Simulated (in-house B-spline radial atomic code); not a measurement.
Method: scalar-relativistic (spin-free one-electron X2C) OLYP, spin-polarised, spherical fractional occupations, Fermi nucleus, basis-set limit; computed with an in-house B-spline radial code. The occupation of the 5d shell is varied from Lu⁺ ([Xe] 4f14 6s2) to Lu ([Xe] 4f14 5d1 6s2 (high spin)), with spherical fractional occupations. Wanted, and plotted below: the total energy less the straight line between the end points, and the eigenvalue of 5d↑ (the dashed line is minus the energy to take the whole electron out).

The curve is convex (below the straight line), with the largest deviation among the points computed, −0.90 eV, at 0.5. The end points differ by 5.17 eV, the energy to take the electron out. The eigenvalue, which is the slope of the energy (Janak's theorem), moves from −8.13 eV at 0.1 to −1.77 eV at 1; for a straight line it would stay constant, and a parabola would sag by an eighth of this change, scaled to a whole electron, 0.88 eV. Convexity is the mark of the delocalisation error, which puts fractional charges too low; for p, d and f shells the spherical spreading of the fraction adds to it.

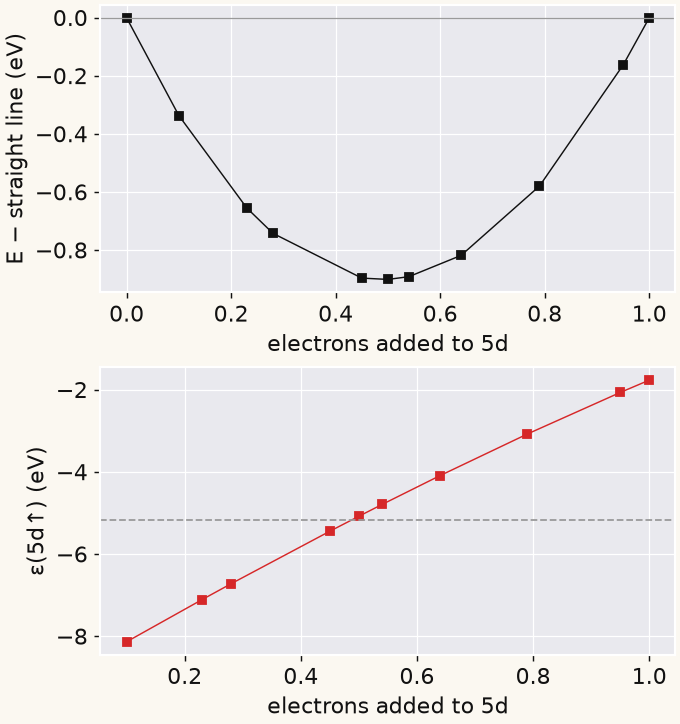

Run times: 11 timed runs behind this took 0.44 to 0.66 s of wall time each (median 0.45 s), on one thread (processor not recorded).
